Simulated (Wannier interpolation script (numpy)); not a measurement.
# Fe: anomalous Hall effect against filling

Fe (space group Im3̄m, No. 229); a = 2.840 Å. The ferromagnetic state has a spin moment of 2.32 μB an atom. PBE with spin–orbit coupling in the unnamed code, Wannier interpolation from 6 × 6 × 6 to 156 × 156 × 156 k-points, with Fermi occupations at 300 K. Moments lie along a cube edge. Positive values count along the magnetisation (the majority spins point the other way).

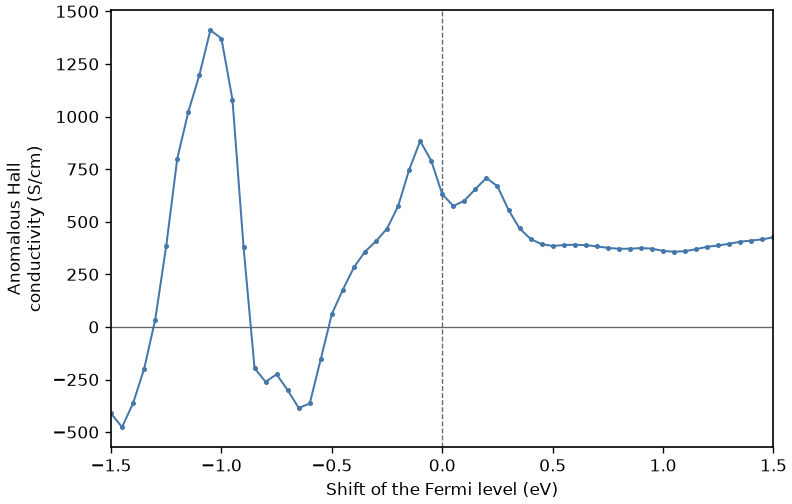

## Exercises

1. How large is the anomalous Hall conductivity at the Fermi level?
2. Does the sign change within the plot, and where?
3. Would a small change of filling matter?

## Answers

1. 631 S/cm.
2. Yes, at about −1.30, −0.85 and −0.50 eV.
3. Yes: within ±0.1 eV the value runs from 575 to 884 S/cm.

Quantum ESPRESSO, with its own potentials, gives 716 S/cm for the same cell, so the digits say more than the method can. Small kinks in the curve can come from the finite mesh. About 1030 S/cm is measured for bulk iron, as quoted by X. Wang and co-workers, arXiv:0708.0858 (2007), who compute 753 S/cm with moments along a cube edge. The value here has the measured sign and is 0.6 times the measured size. Moving along the axis means filling or emptying the same bands, so it only hints at what an alloy would do. This is the intrinsic part alone; skew scattering and side jump are left out.

Cost of the run (Wannier interpolation script, sums over meshes up to 156×156×156, PBE, spin-orbit, Fe, 1 atom, k-mesh 6×6×6, cutoff 860 eV): 75 s of wall time on 16 threads of Arm Neoverse N1, shared host. The earlier runs whose files it reads are not counted.
